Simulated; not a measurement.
## Single-point calculation, with input and output: CH$_{4}$BOS (charge +1)

- system: CH$_{4}$BOS, charge +1
- method: RKS r2SCAN-D4/def2-TZVPP

The geometry comes from this level: PBE0-D4/def2-TZVP.

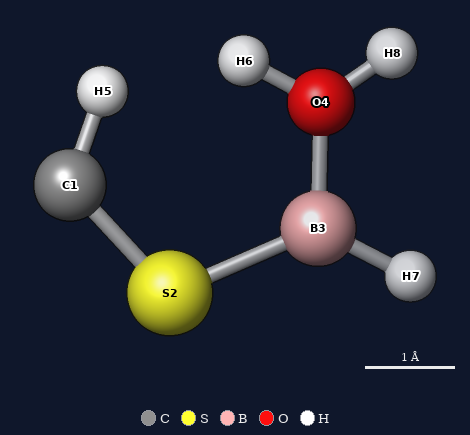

**Figure 1.** The structure (ball-and-stick view, seen on its broad side; atoms are numbered from 1 in the order of the input).

The input:
```yaml
crystal:
  periodic: [false, false, false]
  atoms:
    - {symbol: C, position_ang: [-0.959746, 1.037469, 0.968360]}
    - {symbol: S, position_ang: [-1.384919, -0.135320, -0.134569]}
    - {symbol: B, position_ang: [0.124529, -0.920301, -0.814717]}
    - {symbol: O, position_ang: [1.344163, -0.403051, -0.295465]}
    - {symbol: H, position_ang: [0.127063, 1.204762, 1.158792]}
    - {symbol: H, position_ang: [1.272313, 0.325941, 0.378947]}
    - {symbol: H, position_ang: [0.226928, -1.783920, -1.612903]}
    - {symbol: H, position_ang: [2.237748, -0.699723, -0.541946]}
basis:
  gaussian: {orbitals: def2-TZVPP}
total_charge: 1
hamiltonian: {xc: r2scan, dispersion: d4}
```

Launch command:
```bash
dft run in.yaml --threads 2 --pin off --events-out ev --progress --plain --max-ram 4352MiB
```

Output:
```
Functional definition: r2SCAN
  name "r2SCAN"
  cite "Furness, Kaplan, Ning, Perdew & Sun, J. Phys. Chem. Lett. 11, 8208 (2020) doi:10.1021/acs.jpclett.0c02405"
  cite "Furness, Kaplan, Ning, Perdew & Sun, J. Phys. Chem. Lett. 11, 9248 (2020) doi:10.1021/acs.jpclett.0c03077"
  parent r2scan
  parameter k0 = 0.174
  parameter k1 = 0.065
  parameter a1 = 4.9479
  exchange = r2scan_x(k0 = k0, k1 = k1, a1 = a1)
  correlation = r2scan_c
1020 factors; their error is unknown
mean field evaluation 1: about -14637.0047 eV, gradient 8.2e1 eV
mean field evaluation 2: about -14587.7004 eV, gradient 1.3e2 eV
mean field evaluation 4: about -14648.4961 eV, gradient 1.6e1 eV
mean field evaluation 8: about -14649.3302 eV, gradient 2.6e-1 eV
mean field evaluation 16: about -14649.3157 eV, gradient 6.1e-4 eV
mean field -14649.31573343 eV, -538.3524235406 hartree, gradient 5.1e-5 eV, S^2 0.000000; 0 other end points of the search recorded, 0 dependent functions left out
reference -14649.31574451 eV, -538.3524239479 hartree; 19, 19 occupied and 172, 172 virtual orbitals, 1020 factors
Total energy: -14649.34589638 eV, -538.3535320086 hartree
```

Summary:

- outcome: converged
- total energy: −14649.3459 eV
- mean-field energy: −14649.3157 eV
- dispersion energy: −0.0302 eV
- SCF solution under orbital rotations: stable
- hardware: 2 threads of Arm Neoverse V2, 23 GiB of memory available, shared host
- wall time: 3.6 s (CPU time 6.8 s)
- peak memory: 0.21 GiB
